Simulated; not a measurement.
# Structure of AlCu

AlCu in the cubic space group Pm3̄m, with a = 2.955 Å. This is the relaxed structure, by PBEsol.

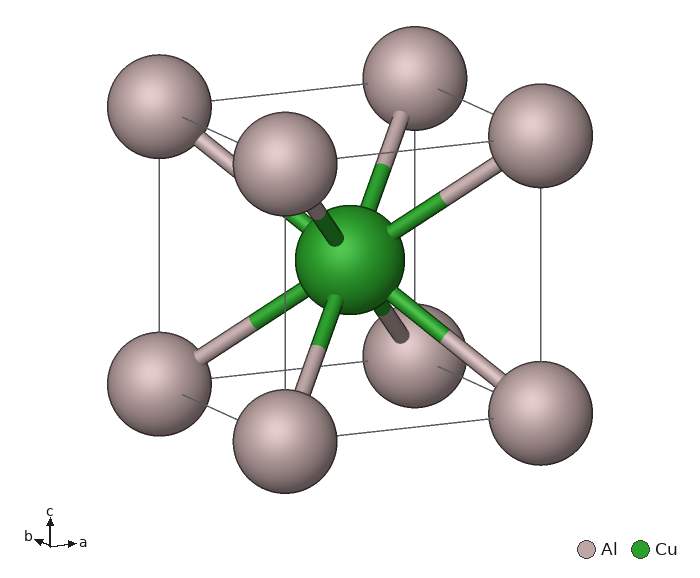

Thin lines mark the conventional cell.

Around each Al lie eight Cu, at the corners of a regular cube, 2.56 Å away. Around each Cu lie eight Al, at the corners of a regular cube, 2.56 Å away.

The conventional cell holds 1 formula unit in 25.8 Å³, which makes a density of 5.82 g/cm³. The structure is taken as given: this run doesn't tell whether it is the form that the compound takes at room conditions.

Run time: 3.2 s on 4 threads of Intel Xeon 6975P-C (Granite Rapids), shared host (cell relaxation, PBEsol, AlCu, 2 atoms, k-mesh 12×12×12, cutoff 420 eV).
